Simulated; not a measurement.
# La₃In: electrical resistivity against temperature

La₃In in the cubic space group Pm3̄m, with a = 4.965 Å. Computed with PBEsol: phonons by linear response on 3 × 3 × 3 wavevectors and couplings interpolated to a 16 × 16 × 16 mesh, at the computed lattice constants.

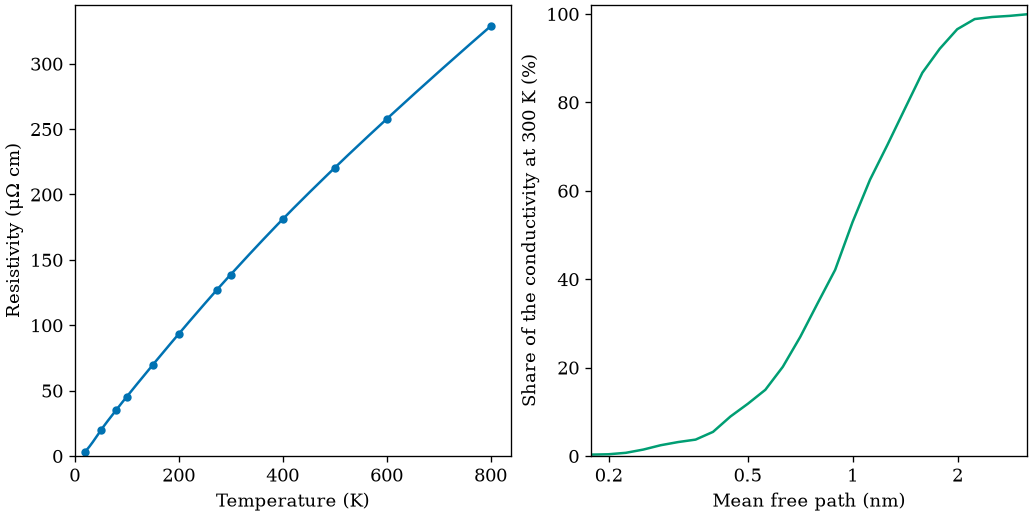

At 300 K scattering by phonons gives 139 μΩ cm. At 300 K electrons with mean free paths under 0.97 nm carry half of the current; wires thinner than that conduct clearly worse than the bulk. Impurities, defects and surfaces, which add to the resistivity of a real sample, are left out.

Run time: 99 s on 1 × NVIDIA GB200 (shared by up to 2 runs) with 16 threads of Arm Neoverse V2, shared host (DFPT phonons and electron-phonon coupling, PBEsol, La3In, 4 atoms, k-mesh 12×12×12, cutoff 420 eV, q-mesh 3×3×3, dense mesh 16×16×16).
